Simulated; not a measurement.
# EuP (Fm-3m): the cell at rest, part 2 of 2

Wanted: the relaxed cell of EuP (Fm-3m).

DFT PBEsol+U, scalar-relativistic, plane waves, PAW.

So far. Step 5 (The orders compared): The start carried on is the antiferromagnetic, q = (0.5, 0.5, 0.5) one. Step 6 (Probe on a coarse mesh): The coarse mesh shows no gap and a pressure of -0.8 GPa.

### Step 7. Relaxation

Harmonic phonons are second derivatives at a point where the forces vanish, and they are wanted at zero stress, so atoms and cell are relaxed first.

input.yaml

```yaml
crystal:
  lattice:
    - [2.9580733393, 0.0, -2.9580733393]
    - [2.9580733393, -2.9580733393, 0.0]
    - [-2.9580733393, -2.9580733393, -5.9161466786]
  atoms:
    - { symbol: Eu, position: [0.0, 0.5, 0.5], spin: -7.42 }
    - { symbol: Eu, position: [0.0, 0.0, 0.0], spin: 7.42 }
    - { symbol: P, position: [0.5, 0.25, 0.75] }
    - { symbol: P, position: [0.5, 0.75, 0.25] }
kpoints:
  mp_grid: { grid: [12, 12, 12] }
hamiltonian:
  xc: pbesol
  hubbard: { sites: [{ species: Eu, l: f, u_eff: 6.0 }] }
scf:
  occupations: { method: gaussian, width: 0.1 }
output:
  forces: true
  stress: true
  eigenvalues: true
  populations: true
magnetization:
  spin_polarized: true
relax:
  adjacent_minimum: "off"
  f_tol: 0.005
  max_steps: 80
  cell: { stress_tol: 0.05 }
```

Started as:

```
dft run input.yaml --threads 8 --pin off --max-ram 14336MiB --backend cpu --events-out ev --progress --plain --runs-dir out
```

Numbers of over 12 decimals in the logs are rounded to 6 here.

What it wrote:

```text
[...]
Crystal: 4 atoms, lattice volume = 103.535 Å³
Basis set: ecut = 420 eV, 1973 PW (Γ), exchange–correlation on 60×60×100 points (8 copies of the dense FFT grid, shifted against one another)
Bands: 36, of which v1, the nominal top of the filled ones, is band 22 counted from 1 (21 counted from 0)
Symmetry: 12 space group operations
[...]
k-points: 189 of 1728
[...]
Starting moments: Σ|m| = 14.84 μB on 2 of 4 sites
[...]
SCF iter   1: F=—  HF=-18807.861602 eV  |F-HF|=—  |Δ(HF+E_count)|=         —  Δρ=2.39e-1 (↑2.39e-1 ↓2.39e-1)  dr2=4.23e0  dr2_m=5.30e1  M=0.000 μB ∫|m|=14.782 μB  β_m=1.00  ethr=3.10e-3  ⟨swp⟩=6.0  Hψ=31072  notcnv=0  defer=72
[...]
SCF iter  18: F=-18811.778414 eV  HF=-18811.778414 eV  |F-HF|=5.02e-10  |Δ(HF+E_count)|=  6.37e-10  Δρ=3.87e-7 (↑3.87e-7 ↓3.87e-7)  dr2=3.50e-10  dr2_m=2.70e-11  M=0.000 μB ∫|m|=14.071 μB  ethr=5.38e-11  ⟨swp⟩=2.1  Hψ=18806  notcnv=0
SCF 1 converged in 18 iterations: F = -18811.778414 eV  dr2 = 3.50e-10
[...]
relax step   1: F+E_penalty+E_count = -18811.77841434 eV  Δ(F+E_penalty+E_count) = +0.000e0 eV  max|allowed force component| = 3.155e-30 eV/Å  Δτ_max = 0.0000 Å  P = -0.791 GPa  Ω = 103.535 Å³  (18 SCF iters, dr2 threshold 1.00e-7 eV, accepted)
Crystal: 4 atoms, lattice volume = 101.113 Å³
Basis set: ecut = 420 eV, 1937 PW (Γ), exchange–correlation on 60×60×100 points (8 copies of the dense FFT grid, shifted against one another)
[...]
Starting moments: Σ|m| = 14.84 μB on 2 of 4 sites; this step starts from the density that it was given
[...]
SCF iter   8: F=-18811.783069 eV  HF=-18811.783069 eV  |F-HF|=4.73e-8  |Δ(HF+E_count)|=   1.11e-8  Δρ=4.76e-6 (↑4.76e-6 ↓4.76e-6)  dr2=4.55e-8  dr2_m=1.00e-8  M=0.000 μB ∫|m|=14.060 μB  ethr=2.92e-10  ⟨swp⟩=3.0  Hψ=20272  notcnv=0
SCF 2 converged in 8 iterations: F = -18811.783069 eV  dr2 = 4.55e-8
relax step   2: F+E_penalty+E_count = -18811.78306902 eV  Δ(F+E_penalty+E_count) = -4.655e-3 eV  max|allowed force component| = 3.180e-30 eV/Å  Δτ_max = 0.0000 Å  P = +0.424 GPa  Ω = 101.113 Å³  energy of the carried Pulay correction = +9.782e-4 eV  (8 SCF iters, dr2 threshold 4.00e-7 eV, accepted)
Crystal: 4 atoms, lattice volume = 101.901 Å³
Basis set: ecut = 420 eV, 1943 PW (Γ), exchange–correlation on 60×60×100 points (8 copies of the dense FFT grid, shifted against one another)
[...]
SCF iter   5: F=-18811.783954 eV  HF=-18811.783954 eV  |F-HF|=4.21e-8  |Δ(HF+E_count)|=   1.60e-7  Δρ=1.03e-5 (↑1.03e-5 ↓1.03e-5)  dr2=2.78e-7  dr2_m=4.12e-8  M=0.000 μB ∫|m|=14.066 μB  ethr=9.09e-10  ⟨swp⟩=16.8  Hψ=62761  notcnv=0
SCF 3 converged in 5 iterations: F = -18811.783954 eV  dr2 = 2.78e-7
relax step   3: F+E_penalty+E_count = -18811.78395382 eV  Δ(F+E_penalty+E_count) = -8.848e-4 eV  max|allowed force component| = 8.623e-29 eV/Å  Δτ_max = 0.0000 Å  P = +0.012 GPa  Ω = 101.901 Å³  energy of the carried Pulay correction = +6.578e-4 eV  (5 SCF iters, dr2 threshold 4.00e-7 eV, accepted)
[...]
relax step   4: F+E_penalty+E_count = -18811.78402142 eV  Δ(F+E_penalty+E_count) = -6.761e-5 eV  max|allowed force component| = 1.119e-29 eV/Å  Δτ_max = 0.0000 Å  P = -0.011 GPa  Ω = 101.938 Å³  energy of the carried Pulay correction = +6.430e-4 eV  (6 SCF iters, dr2 threshold 1.52e-8 eV, accepted)
[...]
SCF iter   6: F=-18811.783393 eV  HF=-18811.783393 eV  |F-HF|=3.64e-12  |Δ(HF+E_count)|=  5.46e-11  Δρ=9.93e-8 (↑9.93e-8 ↓9.93e-8)  dr2=3.54e-11  dr2_m=3.02e-12  M=0.000 μB ∫|m|=14.068 μB  ethr=1.00e-12  ⟨swp⟩=10.5  Hψ=40556  notcnv=0
SCF 5 converged in 6 iterations: F = -18811.783393 eV  dr2 = 3.54e-11
relax step   5: F+E_penalty+E_count = -18811.78339329 eV  Δ(F+E_penalty+E_count) = +6.281e-4 eV  max|allowed force component| = 8.034e-30 eV/Å  Δτ_max = 0.0000 Å  P = -0.013 GPa  Ω = 101.938 Å³  stress off target by 2.59e-2 GPa  SCF on the basis re-selected at this cell (its energy is not comparable with the rows above)  (6 SCF iters)
basis re-selected at this cell: Δ(F+E_penalty+E_count) = +6.281e-4 eV, ΔP = -0.002 GPa vs the last step (what re-selecting the basis moved, of the pressure what is left beyond the Pulay correction that the steps carried, after the strain that the cell walked since its last selection, with what the two solves' SCF thresholds leave and, on support functions, any second-order correction that the steps lacked; it is no m [...]
SCF converged after 6 iterations
Magnetization: 0.0000 μB (22.0000 up, 22.0000 down)
Absolute magnetization: 14.0697 μB (∫|ρ↑−ρ↓|, with the PAW one-centre terms)
[...]
Per-site moments (μB) at R_I (Å): [(-6.736627, 1.213942), (6.736627, 1.213942), (3.824758758843965e-17, 1.213942), (-6.0346531091498846e-18, 1.213942)]
Free energy (F): -18811.783393 eV
[...]
Internal energy: -18811.763528 eV  (E = F + TS)
E sigma→0 (E₀):  -18811.773461 eV
Entropy (-TS):   -0.019865 eV (-4.966 meV/atom)
Fermi energy:    8.785787 eV
[...]
--- Stress (GPa, compression-positive) ---
       -0.013319       0.012549       0.012549
        0.012549      -0.013319       0.012549
        0.012549       0.012549      -0.013319
  P = ⅓ Tr σ = -0.0133 GPa (-0.133 kbar)
--- Band table (eV; the first three rows and the last of 378) ---
  k-point 0 ↑: bands = [... 18 lower, 7.8339, 7.8339, 9.9962, 10.0573, 10.0573, 11.7872, 11.9053, 11.9053, ... 10 higher]
  k-point 1 ↑: bands = [... 18 lower, 7.8673, 7.8673, 9.8660, 9.9857, 9.9857, 11.8384, 11.9441, 11.9441, ... 10 higher]
  k-point 2 ↑: bands = [... 18 lower, 7.9530, 7.9530, 9.5475, 9.8014, 9.8014, 11.9374, 12.0473, 12.0473, ... 10 higher]
  k-point 188 ↓: bands = [... 18 lower, 7.8101, 7.8970, 7.9650, 8.2163, 8.2523, 12.7010, 12.7268, 13.6501, ... 10 higher]
Occupation matrices written to <dir>
--- Relaxed structure (4 steps of the walk, 4 accepted, 1 SCFs on fresh bases) ---
  F+E_penalty+E_count = -18811.78339329 eV   max|allowed force component| = 8.034e-30 eV/Å   (the final SCF, on the basis selected at the relaxed cell)
  cell:  # Å, volume = 101.9375 Å³
    - [2.930256, 0.0, -2.930256]
    - [2.930256, -2.930256, -3.469446951953614e-18]
    - [-2.980573, -2.980573, -5.910829]
  atoms:
    - { symbol: Eu, position: [-1.1102230246251565e-16, 0.500000, 0.5] }
    - { symbol: Eu, position: [-1.1102230246251565e-16, 0.0, 0.0] }
    - { symbol: P, position: [0.500000, 0.250000, 0.75] }
    - { symbol: P, position: [0.500000, 0.750000, 0.25] }
--- Löwdin populations: 4 sites ---
  site symbol       q [e]    m [muB]
     0     Eu     16.9723    -6.9990
     1     Eu     16.9723     6.9990
     2      P      5.0007    -0.0000
     3      P      5.0007    -0.0000
  spilling = 0.001226 (of n_electrons = 44.000000)
```

Run time: 37 s. Hardware: 8 threads of Arm Neoverse V2, shared host; peak memory 1.6 GiB; 4.7 min of CPU time.

Relaxation path:

```
step  energy less that of the first step (eV)  largest force component (eV/Å)  pressure (GPa)  volume (Å³)
   1                                   0.0000                          0.0000           -0.79       103.53
   2                                  -0.0047                          0.0000            0.42       101.11
   3                                  -0.0055                          0.0000            0.01       101.90
   4                                  -0.0056                          0.0000           -0.01       101.94
  5*                                  -0.0050                          0.0000           -0.01       101.94
```

Relaxation steps marked * repeat the geometry before them on a plane-wave basis chosen anew for their cell, so energy and pressure can jump there.

Forces are held to the 12 operations that the run works with; a distortion that breaks them can't arise in this run.

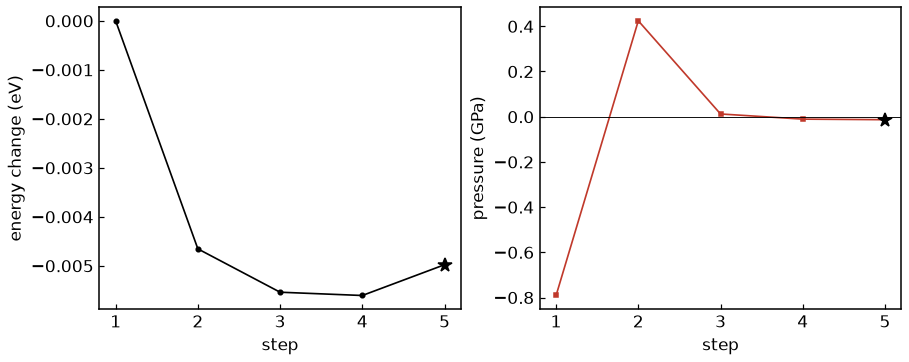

Energy and pressure along the relaxation. Stars mark steps on a basis chosen anew.

```
     cell as run  before  after  change
           a (Å)   4.183  4.144  -0.9 %
           b (Å)   4.183  4.144  -0.9 %
           c (Å)   7.246  7.260  +0.2 %
           β (°)   73.22  73.42  +0.3 %
volume (Å³/atom)   25.88  25.48  -1.5 %
```

The relaxed structure:

```xyz
4
Lattice="2.9303 0.0000 -2.9303 2.9303 -2.9303 0.0000 -2.9806 -2.9806 -5.9108" Properties=species:S:1:pos:R:3 pbc="T T T"
Eu   -0.0252   -2.9554   -2.9554
Eu    0.0000    0.0000    0.0000
P    -0.0377   -2.9680   -5.8982
P     2.9177   -2.9428   -2.9428
```

This step gave:

| Property | Result |
| --- | --- |
| absolute magnetization | 14.07 μB |
| site moments | -6.737, 6.737, 3.82e-17, -6.03e-18 μB |
| pressure | -0.01332 GPa |
| volume per atom | 25.48 Å³ |

In this step the volume went from 25.88 to 25.48 Å³/atom.

### Step 8. Relaxing to small forces for the phonons

Phonons need a cell at rest on their own settings, so the relaxation is repeated with tight tolerances on forces and stress on the k mesh and occupations of the first response run.

input.yaml, the sections that differ from step 7:

```yaml
crystal:
  lattice:
    - [2.9302559621, 0.0, -2.9302559621]
    - [2.9302559621, -2.9302559621, 0.0]
    - [-2.9805726459, -2.9805726459, -5.910828608]
  atoms:
    - { symbol: Eu, position: [0.0, 0.5, 0.5], spin: -7.41 }
    - { symbol: Eu, position: [0.0, 0.0, 0.0], spin: 7.41 }
    - { symbol: P, position: [0.5, 0.25, 0.75] }
    - { symbol: P, position: [0.5, 0.75, 0.25] }
scf:
  occupations: { method: gaussian, width: 0.15 }
relax:
  adjacent_minimum: "off"
  f_tol: 0.001
  max_steps: 60
  cell: { stress_tol: 0.01 }
# kpoints, hamiltonian, output, magnetization: as in step 7
```

What it wrote:

```text
[...]
Crystal: 4 atoms, lattice volume = 101.938 Å³
Basis set: ecut = 420 eV, 1937 PW (Γ), exchange–correlation on 60×60×100 points (8 copies of the dense FFT grid, shifted against one another)
Bands: 36, of which v1, the nominal top of the filled ones, is band 22 counted from 1 (21 counted from 0)
Symmetry: 12 space group operations
[...]
- { symbol: Eu, position: [0.0, 0.0, 0.0] }
    - { symbol: P, position: [0.500000, 0.250000, 0.750000] }
    - { symbol: P, position: [0.500000, 0.750000, 0.25] }
--- Löwdin populations: 4 sites ---
  site symbol       q [e]    m [muB]
     0     Eu     16.9717    -6.9992
     1     Eu     16.9717     6.9992
     2      P      5.0013     0.0000
     3      P      5.0013     0.0000
  spilling = 0.001227 (of n_electrons = 44.000000)
[key lines of the parts left out:]
SCF converged after 7 iterations
Magnetization: 0.0000 μB (22.0000 up, 22.0000 down)
Free energy (F): -18811.795717 eV
Fermi energy:    8.781788 eV
P = ⅓ Tr σ = 0.0022 GPa (0.022 kbar)
```

Elapsed: 17 s, on 8 threads; peak memory 1.6 GiB.

Little changed from the start: no atom moved by 0.005 Å and no cell edge by 0.1 %.

Numbers from this step:

```yaml
site_moments: -6.736, 6.736, 1.19e-16, 1.78e-17 μB
pressure: 0.002176 GPa
```

The forces vanish by symmetry and the pressure is 0.002 GPa, within the tolerances set. The cell now holds 25.48 Å³/atom. Within 0.01 Å the structure now has space group R-3m, not the Fm-3m of the start.

### Step 9. What came out

| Item | Value |
| --- | --- |
| space group after relaxation (within 0.01 Å) | R-3m |
| lattice constant a | 4.144 Å |
| lattice constant b | 4.144 Å |
| lattice constant c | 10.281 Å |
| volume per atom | 25.5 Å³ |

The forces vanish by symmetry and the pressure is 0.002 GPa, within the tolerances set. The cell now holds 25.48 Å³/atom. Within 0.01 Å the structure now has space group R-3m, not the Fm-3m of the start. The relaxation keeps the symmetry of its start, so it says nothing on stability against lower symmetry. The magnetic order is imposed (antiferromagnetic, q = (0.5, 0.5, 0.5), in the reciprocal basis of the primitive cell) and the runs use its cell of 4 atoms, a multiple of the chemical cell, so that Γ here also holds zone-boundary modes of the chemical cell; it can lower the symmetry of the database entry. The magnetic state is the one that the run reached from its starting moments; a lower one was not ruled out. Spin-orbit coupling is left out, which can matter for the heavy elements here.

[Logs are printed without paths, hosts, clocks, repeated set-up lines and the standing remarks that a program may print on its own settings, such as how far it seeks lower states.]

[Hosts, paths, dates, database ids (printed as entryN), source tags and the programs' standing remarks are cut or masked in the printed files.]
